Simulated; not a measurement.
# Ba: single points about a listed cell

How do energy, forces, pressure and gap of Ba change under random distortions, further strains and shifts, swapped elements, distortions that keep the symmetry? Each case is one self-consistent run.

Computed with an electronic-structure code (DFT PBEsol, scalar-relativistic, plane waves, PAW, unless a step's input says otherwise).

1 further run of the same task is left out (it didn't finish).

## 1. The system as given

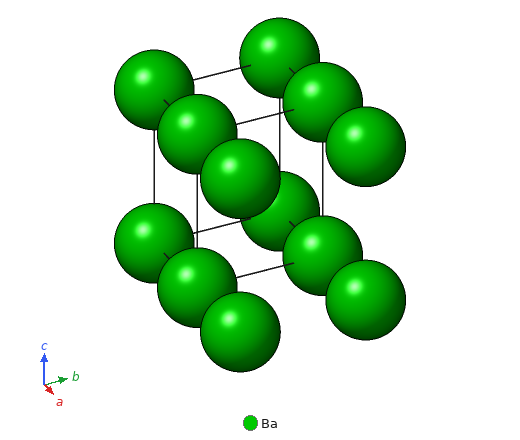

The starting structure, seen slightly off an axis (barium green). 2×1×1 cells are drawn. Atoms on the faces are drawn again on the opposite ones.

Coordinates:

```
CELL_PARAMETERS angstrom
4.31161 0.00000 0.00000
-2.15581 3.73397 0.00000
0.00000 0.00000 3.91341
ATOMIC_POSITIONS crystal
Ba 0.00000 0.00000 0.00000
```

The structure comes from the Materials Project (structure only).

## 2. A change within the space group

What differs from the listed cell: strain xx, yy, zz, yz, xz, xy = -2.5, -2.5, +3.5, +0.0, +0.0, +0.0 %.

The input, input.yaml:

```yaml
crystal:
  lattice:
    - [4.2026161036, 0.0, 0.0]
    - [-2.1013080519, 3.6395723081, 0.0]
    - [0.0, 0.0, 4.0492870098]
  atoms:
    - { symbol: Ba, position: [0.0, 0.0, 0.0] }
basis:
  ecutwfc: 420
kpoints:
  mp_grid: { grid: [12, 12, 12] }
hamiltonian:
  xc: pbesol
scf:
  occupations: { method: gaussian, width: 0.1 }
output:
  forces: true
  stress: true
  eigenvalues: true
```

Launch:

```bash
> dft run input.yaml --threads 1 --pin off --max-ram 1331MiB --backend cpu --events-out ev --progress --plain --runs-dir out
```

Standard output:

```text
Warning: RAYON_NUM_THREADS=1 ignored (pool sized by the plan → 1); use --threads N
Engine: dft, x86_64-unknown-linux-gnu
Pseudopotentials: kind: paw
Pseudopotential: Ba, paw, valence charge 10, recommended cutoff 420 eV (normal), Ba.paw
Functional definition: PBEsol
  exchange = pbesol_x
  correlation = pbesol_c
Crystal: 1 atoms, lattice volume = 61.937 Å³
Basis set: ecut = 420 eV, 1195 PW (Γ), exchange–correlation on 60×60×60 points (8 copies of the dense FFT grid, shifted against one another)
Bands: 9, of which v1, the nominal top of the filled ones, is band 5 counted from 1 (4 counted from 0)
Symmetry: 24 space group operations
Space group: P6/mmm (ITA 191), of the structure as read, at distance tolerance 4.0e-5 Å
k-points: 133 of 1728
Non-local potential: Ba, projectors of the file, l = 0: 3, l = 1: 2, l = 2: 2, l = 3: 2
PAW form: soft (Blöchl's): semilocal exchange-correlation on the pseudo side does not see the compensation charge
PAW frozen core: Ba, regenerated for the run's functional, and the local potential with it (the file was generated under x = pbe(κ = 0.804, μ = 0.2195149727645171), c = pbe(β = 0.06672455060314922))
PAW one-centre angular grid: Ba, 194 points (default); XC on 64 Gauss nodes
Initial density: superposition of atomic densities (neutral atoms: chi_scale 0, normalization atom), corrected by the library's trained network
Initial wavefunctions: pseudopotential atomic-orbital guess
Functional: x = pbesol(κ = 0.804, μ = 0.12345679012345678), c = pbesol(β = 0.046)
SCF iter   1: F=—  HF=-5862.424316 eV  |F-HF|=—  |Δ(HF+E_count)|=         —  Δρ=1.49e-3  dr2=1.34e-3  ethr=1.77e-3  ⟨swp⟩=7.3  Hψ=11531  notcnv=0
preconditioner: auto → none  [metal: Δε(μ)=0.018 eV  Ē_g=2.662 eV  σ=0.100 eV  W_gap=0.10  n_scr=8 (ndim 8)  ℏωp=6.7 eV  f_vac=0.000  D(μ)=1.25/eV (n_scr^D=8)  sad-step TF]
SCF iter   2: F=—  HF=-5862.424437 eV  |F-HF|=—  |Δ(HF+E_count)|=   1.21e-4  Δρ=9.22e-4  dr2=6.63e-4  ethr=1.34e-5  ⟨swp⟩=2.4  Hψ=2696  notcnv=0
SCF iter   3: F=—  HF=-5862.424396 eV  |F-HF|=—  |Δ(HF+E_count)|=   4.15e-5  Δρ=2.73e-4  dr2=6.72e-5  ethr=6.63e-6  ⟨swp⟩=2.5  Hψ=1765  notcnv=0
SCF iter   4: F=—  HF=-5862.424366 eV  |F-HF|=—  |Δ(HF+E_count)|=   3.00e-5  Δρ=8.50e-5  dr2=4.34e-6  ethr=6.72e-7  ⟨swp⟩=2.6  Hψ=1933  notcnv=0
SCF iter   5: F=—  HF=-5862.424365 eV  |F-HF|=—  |Δ(HF+E_count)|=   6.82e-8  Δρ=1.37e-5  dr2=1.36e-7  ethr=4.34e-8  ⟨swp⟩=2.0  Hψ=1839  notcnv=0
SCF iter   6: F=-5862.424365 eV  HF=-5862.424366 eV  |F-HF|=4.29e-8  |Δ(HF+E_count)|=   3.70e-8  Δρ=7.65e-6  dr2=5.64e-8  ethr=1.00e-9  ⟨swp⟩=5.9  Hψ=7362  notcnv=0
SCF 1 converged in 6 iterations: F = -5862.424365 eV  dr2 = 5.64e-8
SCF converged after 6 iterations
Free energy (F): -5862.424365 eV
Harris-Foulkes:  -5862.424366 eV  (|F-HF|=4.29e-8)
Internal energy: -5862.418092 eV  (E = F + TS)
E sigma→0 (E₀):  -5862.421229 eV
Entropy (-TS):   -0.006274 eV (-6.274 meV/atom)
Fermi energy:    5.859771 eV
--- Per-component energies (eV) ---
  E_band       = -85.691710
  E_kinetic    = 166.550221
  E_local      = -382.908709  (includes V_loc(G=0)·N_el)
  E_nonlocal   = 58.474795
  E_hartree    = 121.235216
  E_xc         = -165.104760
  E_vxc        = -133.318107  (∫ρ·V_xc dr)
  E_paw        = -5140.483649  (= ΣΔE_a)
  E_vpaw       = -36.964863  (= ΣTr[D̂ρ^β])
  E_aug_tail   = -0.000002  (compensation charges beyond the density's cutoff)
  E_ewald      = -520.332638
  E_core_change = 0.151433  (= ΣΔE_core)
  E_smearing   = -0.006274  (= −TS)
  E_closure    = 0.000000  (closes the sum)
  Σ components = -5862.424365   (vs F -5862.424365, Δ=0.00e0)
--- Forces (eV/Å), atoms counted from 1 ---
  atom   1  Ba     0.00000000    -0.00000000     0.00000000
  max |Σ_I F_I| component: 1.03e-33 eV/Å
--- Stress (GPa, compression-positive) ---
       -0.242507       0.000000       0.000000
       -0.000000      -0.242507       0.000000
        0.000000       0.000000      -1.349897
  P = ⅓ Tr σ = -0.6116 GPa (-6.116 kbar)
--- Band table (eV; the first three rows and the last of 133) ---
  k-point 0: bands = ["-23.1648", "-8.0515", "-8.0185", "-8.0185", "3.1348", "5.9495", "7.6409", "7.6409", "10.4150"]
  k-point 1: bands = ["-23.1619", "-8.0940", "-8.0151", "-8.0151", "3.2293", "6.0359", "7.6671", "7.6671", "10.4416"]
  k-point 2: bands = ["-23.1537", "-8.2076", "-8.0057", "-8.0057", "3.4906", "6.2671", "7.7413", "7.7413", "10.0140"]
  k-point 132: bands = ["-23.0572", "-8.5087", "-8.3786", "-8.3786", "5.8321", "5.8321", "7.5380", "7.5380", "10.3603"]
```

It took 9.7 s on 1 thread of an x86-64 CPU, shared host; peak memory 0.39 GiB.

## 3. A further run, with the input changed

Changes to input.yaml since step 2:

```diff
@@ -14,6 +14,7 @@
 scf:
-  occupations: { method: gaussian, width: 0.1 }
+  occupations: { method: methfessel_paxton, width: 1.0 }
+  max_iter: 80
 output:
   forces: true
+  eigenvalues: true
   stress: true
-  eigenvalues: true
```

Launch:

```bash
> dft run input.yaml --threads 1 --pin off --max-ram 1331MiB --backend cpu --events-out ev --progress --plain --runs-dir out
```

Standard output:

```text
Warning: RAYON_NUM_THREADS=1 ignored (pool sized by the plan → 1); use --threads N
band count auto-derived: 11 (N_el = 10.0; filled up to band 5; 9 by the electrons, moments and atoms)
[... 6 set-up lines as earlier in the session ...]
Crystal: 1 atoms, lattice volume = 61.937 Å³
Basis set: ecut = 420 eV, 1195 PW (Γ), exchange–correlation on 60×60×60 points (8 copies of the dense FFT grid, shifted against one another)
Bands: 11, of which v1, the nominal top of the filled ones, is band 5 counted from 1 (4 counted from 0)
[... 2 set-up lines as earlier in the session ...]
k-points: 133 of 1728
[... 7 set-up lines as earlier in the session ...]
SCF iter   1: F=—  HF=-5862.416262 eV  |F-HF|=—  |Δ(HF+E_count)|=         —  Δρ=1.91e-3  dr2=3.62e-3  ethr=1.77e-3  ⟨swp⟩=6.3  Hψ=11435  notcnv=0
preconditioner: auto → none  [metal: Δε(μ)=0.023 eV  Ē_g=3.681 eV  σ=1.000 eV  W_gap=0.02  n_scr=8 (ndim 8)  ℏωp=6.7 eV  f_vac=0.000  D(μ)=1.94/eV (n_scr^D=20)  sad-step TF]
SCF iter   2: F=—  HF=-5862.416408 eV  |F-HF|=—  |Δ(HF+E_count)|=   1.46e-4  S|Δr|=    0.00e0  Δρ=1.26e-3  dr2=1.70e-3  ethr=3.62e-5  ⟨swp⟩=1.0  Hψ=2535  notcnv=0
SCF iter   3: F=—  HF=-5862.416479 eV  |F-HF|=—  |Δ(HF+E_count)|=   7.10e-5  S|Δr|=    0.00e0  Δρ=2.55e-4  dr2=5.86e-5  ethr=1.70e-5  ⟨swp⟩=1.2  Hψ=1512  notcnv=0
SCF iter   4: F=—  HF=-5862.416460 eV  |F-HF|=—  |Δ(HF+E_count)|=   1.98e-5  S|Δr|=    0.00e0  Δρ=9.66e-5  dr2=2.52e-6  ethr=5.86e-7  ⟨swp⟩=2.8  Hψ=2673  notcnv=0
SCF iter   5: F=-5862.416460 eV  HF=-5862.416460 eV  |F-HF|=3.68e-8  |Δ(HF+E_count)|=   6.66e-7  S|Δr|=    0.00e0  Δρ=1.24e-5  dr2=4.97e-8  ethr=1.00e-9  ⟨swp⟩=5.9  Hψ=10801  notcnv=0
SCF 1 converged in 5 iterations: F = -5862.416460 eV  dr2 = 4.97e-8
SCF converged after 5 iterations
Stability not checked: this state was not tested for a lower state beside it, because cold or Methfessel-Paxton smearing, or corrected tetrahedra, fill the levels in a way that the test cannot read (fill_not_monotonic; see scf.lower_state_search)
Free energy (F): -5862.416460 eV
Harris-Foulkes:  -5862.416460 eV  (|F-HF|=3.68e-8)
Internal energy: -5862.332529 eV  (E = F + TS)
E sigma→0 (E₀):  -5862.395477 eV
Entropy (-TS):   -0.083931 eV (-83.931 meV/atom)
Fermi energy:    5.811443 eV
--- Per-component energies (eV) ---
  E_band       = -85.277681
  E_kinetic    = 166.774609
  E_local      = -383.371629  (includes V_loc(G=0)·N_el)
  E_nonlocal   = 58.488464
  E_hartree    = 121.578402
  E_xc         = -165.133233
  E_vxc        = -133.362729  (∫ρ·V_xc dr)
  E_paw        = -5140.487937  (= ΣΔE_a)
  E_vpaw       = -36.965335  (= ΣTr[D̂ρ^β])
  E_aug_tail   = -0.000002  (compensation charges beyond the density's cutoff)
  E_ewald      = -520.332638
  E_core_change = 0.151433  (= ΣΔE_core)
  E_smearing   = -0.083931  (= −TS)
  E_closure    = 0.000000  (closes the sum)
  Σ components = -5862.416460   (vs F -5862.416460, Δ=0.00e0)
--- Forces (eV/Å), atoms counted from 1 ---
  atom   1  Ba     0.00000000     0.00000000     0.00000000
  max |Σ_I F_I| component: 8.22e-33 eV/Å
--- Stress (GPa, compression-positive) ---
       -0.329832       0.000000       0.000000
       -0.000000      -0.329832       0.000000
        0.000000       0.000000      -0.806926
  P = ⅓ Tr σ = -0.4889 GPa (-4.889 kbar)
--- Band table (eV; the first three rows and the last of 133) ---
  k-point 0: bands = ["-23.1221", "-8.0233", "-7.9732", "-7.9732", "3.1362", "5.9527", "7.6700", "7.6700", "10.4427", "10.7483", "10.7483"]
  k-point 1: bands = ["-23.1191", "-8.0662", "-7.9697", "-7.9697", "3.2315", "6.0389", "7.6964", "7.6964", "10.4696", "10.5066", "10.5066"]
  k-point 2: bands = ["-23.1110", "-8.1805", "-7.9603", "-7.9603", "3.4951", "6.2696", "7.7712", "7.7712", "10.0334", "10.0334", "10.5455"]
  k-point 132: bands = ["-23.0141", "-8.4840", "-8.3340", "-8.3340", "5.8344", "5.8344", "7.5655", "7.5655", "10.3915", "10.8134", "12.2040"]
```

Run time: 9.9 s. Hardware: 1 thread of an x86-64 CPU, shared host; peak memory 0.39 GiB.

## 4. Checking the result

The program finished normally. Convergence says nothing about whether the input makes sense.

Look at the input: scf.occupations.method is methfessel_paxton; scf.occupations.width is 1.0. The width is far wider than usual, so occupations near the Fermi level are blurred and the entropy term grows.

The way back: set scf.occupations.method to gaussian and scf.occupations.width to 0.1.

| run | ending | energy change | pressure (GPa) | gap (eV) | force (eV/Å) | cycles | time |
| --- | --- | --- | --- | --- | --- | --- | --- |
| step 2 | converged | 0 | -0.6 | 0.00 | 0.00 | 6 | 9.7 s |
| altered | converged | +25.8 meV/atom (σ→0) | -0.5 | 0.00 | 0.00 | 5 | 9.9 s |

Changing the smearing moves the energy by +25.8 meV/atom (σ→0 values). Cost: 5 SCF cycles against 6.

## 5. A distortion that keeps the symmetry

What differs from the listed cell: strain xx, yy, zz, yz, xz, xy = +2.4, +2.4, -6.6, +0.0, +0.0, +0.0 %.

The input, input.yaml:

```yaml
crystal:
  lattice:
    - [4.4159116333, 0.0, 0.0]
    - [-2.2079558167, 3.8242916553, 0.0]
    - [0.0, 0.0, 3.6558715707]
  atoms:
    - { symbol: Ba, position: [0.0, 0.0, 0.0] }
basis:
  ecutwfc: 420
kpoints:
  mp_grid: { grid: [9, 9, 10] }
hamiltonian:
  xc: pbesol
scf:
  occupations: { method: gaussian, width: 0.1 }
output:
  forces: true
  stress: true
  eigenvalues: true
```

Launch:

```bash
> dft run input.yaml --threads 1 --pin off --max-ram 1331MiB --backend cpu --events-out ev --progress --plain --runs-dir out
```

Standard output:

```text
Warning: RAYON_NUM_THREADS=1 ignored (pool sized by the plan → 1); use --threads N
[... 6 set-up lines as earlier in the session ...]
Crystal: 1 atoms, lattice volume = 61.739 Å³
Basis set: ecut = 420 eV, 1219 PW (Γ), exchange–correlation on 60×60×50 points (8 copies of the dense FFT grid, shifted against one another)
Bands: 9, of which v1, the nominal top of the filled ones, is band 5 counted from 1 (4 counted from 0)
[... 2 set-up lines as earlier in the session ...]
k-points: 72 of 810
[... 7 set-up lines as earlier in the session ...]
SCF iter   1: F=—  HF=-5862.376599 eV  |F-HF|=—  |Δ(HF+E_count)|=         —  Δρ=1.88e-3  dr2=3.81e-3  ethr=1.77e-3  ⟨swp⟩=7.1  Hψ=6168  notcnv=0
preconditioner: auto → none  [metal: Δε(μ)=0.035 eV  Ē_g=2.723 eV  σ=0.100 eV  W_gap=0.19  n_scr=8 (ndim 8)  ℏωp=6.7 eV  f_vac=0.000  D(μ)=0.95/eV (n_scr^D=6)  sad-step TF]
SCF iter   2: F=—  HF=-5862.376373 eV  |F-HF|=—  |Δ(HF+E_count)|=   2.26e-4  Δρ=1.26e-3  dr2=2.12e-3  ethr=3.81e-5  ⟨swp⟩=1.4  Hψ=1304  notcnv=0
SCF iter   3: F=—  HF=-5862.375877 eV  |F-HF|=—  |Δ(HF+E_count)|=   4.96e-4  Δρ=3.96e-4  dr2=1.11e-4  ethr=2.12e-5  ⟨swp⟩=2.8  Hψ=979  notcnv=0
SCF iter   4: F=—  HF=-5862.375853 eV  |F-HF|=—  |Δ(HF+E_count)|=   2.38e-5  Δρ=1.63e-4  dr2=1.92e-5  ethr=1.11e-6  ⟨swp⟩=1.8  Hψ=858  notcnv=0
SCF iter   5: F=—  HF=-5862.375850 eV  |F-HF|=—  |Δ(HF+E_count)|=   2.58e-6  Δρ=4.29e-5  dr2=2.07e-6  ethr=1.92e-7  ⟨swp⟩=2.1  Hψ=1001  notcnv=0
SCF iter   6: F=—  HF=-5862.375850 eV  |F-HF|=—  |Δ(HF+E_count)|=   6.22e-7  Δρ=1.50e-5  dr2=2.16e-7  ethr=2.07e-8  ⟨swp⟩=2.0  Hψ=907  notcnv=0
SCF iter   7: F=-5862.375850 eV  HF=-5862.375850 eV  |F-HF|=1.11e-8  |Δ(HF+E_count)|=   8.84e-8  Δρ=4.53e-6  dr2=1.85e-8  ethr=1.00e-9  ⟨swp⟩=5.7  Hψ=3688  notcnv=0
SCF 1 converged in 7 iterations: F = -5862.375850 eV  dr2 = 1.85e-8
SCF converged after 7 iterations
Free energy (F): -5862.375850 eV
Harris-Foulkes:  -5862.375850 eV  (|F-HF|=1.11e-8)
Internal energy: -5862.370967 eV  (E = F + TS)
E sigma→0 (E₀):  -5862.373409 eV
Entropy (-TS):   -0.004882 eV (-4.882 meV/atom)
Fermi energy:    5.899895 eV
--- Per-component energies (eV) ---
  E_band       = -85.934992
  E_kinetic    = 166.679122
  E_local      = -385.555184  (includes V_loc(G=0)·N_el)
  E_nonlocal   = 58.465894
  E_hartree    = 122.423070
  E_xc         = -165.173886
  E_vxc        = -133.412117  (∫ρ·V_xc dr)
  E_paw        = -5140.482905  (= ΣΔE_a)
  E_vpaw       = -36.960775  (= ΣTr[D̂ρ^β])
  E_aug_tail   = -0.000002  (compensation charges beyond the density's cutoff)
  E_ewald      = -518.878510
  E_core_change = 0.151433  (= ΣΔE_core)
  E_smearing   = -0.004882  (= −TS)
  E_closure    = -0.000000  (closes the sum)
  Σ components = -5862.375850   (vs F -5862.375850, Δ=0.00e0)
--- Forces (eV/Å), atoms counted from 1 ---
  atom   1  Ba     0.00000000     0.00000000     0.00000000
  max |Σ_I F_I| component: 2.05e-33 eV/Å
--- Stress (GPa, compression-positive) ---
       -1.986554      -0.000000       0.000000
       -0.000000      -1.986554       0.000000
        0.000000       0.000000       2.099870
  P = ⅓ Tr σ = -0.6244 GPa (-6.244 kbar)
--- Band table (eV; the first three rows and the last of 72) ---
  k-point 0: bands = ["-23.2235", "-8.1614", "-8.1614", "-7.7738", "3.1840", "5.8645", "7.4402", "7.4402", "10.3420"]
  k-point 1: bands = ["-23.2106", "-8.1478", "-8.1478", "-7.9142", "3.3560", "6.1292", "7.5055", "7.5055", "10.3468"]
  k-point 2: bands = ["-23.1767", "-8.2607", "-8.1118", "-8.1118", "3.7964", "6.8303", "7.6906", "7.6906", "9.3835"]
  k-point 71: bands = ["-23.0528", "-8.9762", "-8.2660", "-8.2660", "5.6050", "5.6050", "7.8502", "7.8502", "10.3931"]
```

Wall time 4.8 s (1 thread of an x86-64 CPU, shared host); peak memory 0.36 GiB.

## 6. A change within the space group

The change: strain xx, yy, zz, yz, xz, xy = +2.5, +2.5, -3.5, +0.0, +0.0, +0.0 %.

The input, input.yaml:

```yaml
crystal:
  lattice:
    - [4.4200076663, 0.0, 0.0]
    - [-2.2100038332, 3.8278389239, 0.0]
    - [0.0, 0.0, 3.7769917124]
  atoms:
    - { symbol: Ba, position: [0.0, 0.0, 0.0] }
basis:
  ecutwfc: 420
kpoints:
  mp_grid: { grid: [12, 12, 12] }
hamiltonian:
  xc: pbesol
scf:
  occupations: { method: gaussian, width: 0.1 }
output:
  forces: true
  stress: true
  eigenvalues: true
  populations: true
```

Launch:

```bash
> dft run input.yaml --threads 1 --pin off --max-ram 1331MiB --backend cpu --events-out ev --progress --plain --runs-dir out
```

Standard output:

```text
Warning: RAYON_NUM_THREADS=1 ignored (pool sized by the plan → 1); use --threads N
[... 6 set-up lines as earlier in the session ...]
Crystal: 1 atoms, lattice volume = 63.903 Å³
Basis set: ecut = 420 eV, 1255 PW (Γ), exchange–correlation on 60×60×54 points (8 copies of the dense FFT grid, shifted against one another)
Bands: 9, of which v1, the nominal top of the filled ones, is band 5 counted from 1 (4 counted from 0)
[... 2 set-up lines as earlier in the session ...]
k-points: 133 of 1728
[... 7 set-up lines as earlier in the session ...]
SCF iter   1: F=—  HF=-5862.394271 eV  |F-HF|=—  |Δ(HF+E_count)|=         —  Δρ=1.93e-3  dr2=4.46e-3  ethr=1.77e-3  ⟨swp⟩=7.2  Hψ=11474  notcnv=0
preconditioner: auto → none  [metal: Δε(μ)=0.017 eV  Ē_g=2.656 eV  σ=0.100 eV  W_gap=0.10  n_scr=8 (ndim 8)  ℏωp=6.6 eV  f_vac=0.000  D(μ)=0.95/eV (n_scr^D=0)  sad-step TF]
SCF iter   2: F=—  HF=-5862.393933 eV  |F-HF|=—  |Δ(HF+E_count)|=   3.38e-4  Δρ=1.28e-3  dr2=2.37e-3  ethr=4.46e-5  ⟨swp⟩=1.1  Hψ=2302  notcnv=0
SCF iter   3: F=—  HF=-5862.393381 eV  |F-HF|=—  |Δ(HF+E_count)|=   5.52e-4  Δρ=3.56e-4  dr2=9.52e-5  ethr=2.37e-5  ⟨swp⟩=2.9  Hψ=1797  notcnv=0
SCF iter   4: F=—  HF=-5862.393357 eV  |F-HF|=—  |Δ(HF+E_count)|=   2.43e-5  Δρ=1.40e-4  dr2=1.29e-5  ethr=9.52e-7  ⟨swp⟩=2.0  Hψ=1752  notcnv=0
SCF iter   5: F=—  HF=-5862.393356 eV  |F-HF|=—  |Δ(HF+E_count)|=   2.22e-7  Δρ=3.74e-5  dr2=1.68e-6  ethr=1.29e-7  ⟨swp⟩=2.0  Hψ=1866  notcnv=0
SCF iter   6: F=—  HF=-5862.393356 eV  |F-HF|=—  |Δ(HF+E_count)|=   5.49e-7  Δρ=1.22e-5  dr2=1.47e-7  ethr=1.68e-8  ⟨swp⟩=2.0  Hψ=1735  notcnv=0
SCF iter   7: F=-5862.393356 eV  HF=-5862.393356 eV  |F-HF|=5.28e-9  |Δ(HF+E_count)|=   6.07e-8  Δρ=3.08e-6  dr2=8.69e-9  ethr=1.00e-9  ⟨swp⟩=5.3  Hψ=6508  notcnv=0
the search or the solves at the SCF's close seem to have found levels that the self-consistency loop had missed (the run counts 1). By its estimate they hold under 1e-12 electrons; where the run keeps them, the occupations were computed again with them
SCF 1 converged in 7 iterations: F = -5862.393356 eV  dr2 = 8.69e-9
SCF converged after 7 iterations
Free energy (F): -5862.393356 eV
Harris-Foulkes:  -5862.393356 eV  (|F-HF|=5.28e-9)
Internal energy: -5862.388396 eV  (E = F + TS)
E sigma→0 (E₀):  -5862.390876 eV
Entropy (-TS):   -0.004960 eV (-4.960 meV/atom)
Fermi energy:    5.653110 eV
--- Per-component energies (eV) ---
  E_band       = -88.783932
  E_kinetic    = 166.343954
  E_local      = -392.219543  (includes V_loc(G=0)·N_el)
  E_nonlocal   = 58.412650
  E_hartree    = 124.395204
  E_xc         = -164.998116
  E_vxc        = -133.166740  (∫ρ·V_xc dr)
  E_paw        = -5140.461230  (= ΣΔE_a)
  E_vpaw       = -36.946095  (= ΣTr[D̂ρ^β])
  E_aug_tail   = -0.000002  (compensation charges beyond the density's cutoff)
  E_ewald      = -514.012747
  E_core_change = 0.151433  (= ΣΔE_core)
  E_smearing   = -0.004960  (= −TS)
  E_closure    = -0.000000  (closes the sum)
  Σ components = -5862.393356   (vs F -5862.393356, Δ=0.00e0)
--- Forces (eV/Å), atoms counted from 1 ---
  atom   1  Ba    -0.00000000     0.00000000     0.00000000
  max |Σ_I F_I| component: 8.99e-34 eV/Å
--- Stress (GPa, compression-positive) ---
       -1.731244      -0.000000      -0.000000
       -0.000000      -1.731244      -0.000000
       -0.000000      -0.000000       0.982363
  P = ⅓ Tr σ = -0.8267 GPa (-8.267 kbar)
--- Band table (eV; the first three rows and the last of 133) ---
  k-point 0: bands = ["-23.5031", "-8.4480", "-8.4480", "-8.1844", "2.9308", "5.6640", "7.2092", "7.2092", "10.0930"]
  k-point 1: bands = ["-23.4968", "-8.4409", "-8.4409", "-8.2599", "3.0429", "5.8142", "7.2489", "7.2489", "10.1198"]
  k-point 2: bands = ["-23.4792", "-8.4591", "-8.4215", "-8.4215", "3.3466", "6.2299", "7.3632", "7.3632", "9.4023"]
  k-point 132: bands = ["-23.3736", "-9.1068", "-8.5910", "-8.5910", "5.4435", "5.4435", "7.4553", "7.4553", "10.0014"]
--- Löwdin populations: 1 site ---
  site symbol       q [e]
     0     Ba      9.2258
  spilling = 0.077422 (of n_electrons = 10.000000)
```

Wall time 12 s (1 thread of an x86-64 CPU, shared host); peak memory 0.38 GiB.

Site by site:

| atom | Löwdin electrons |
| --- | --- |
| Ba1 | 9.23 |

The Löwdin counts miss 0.77 of the 10 electrons, which the atomic orbitals do not span, so they are no charges.

[end of part 1 of 2]
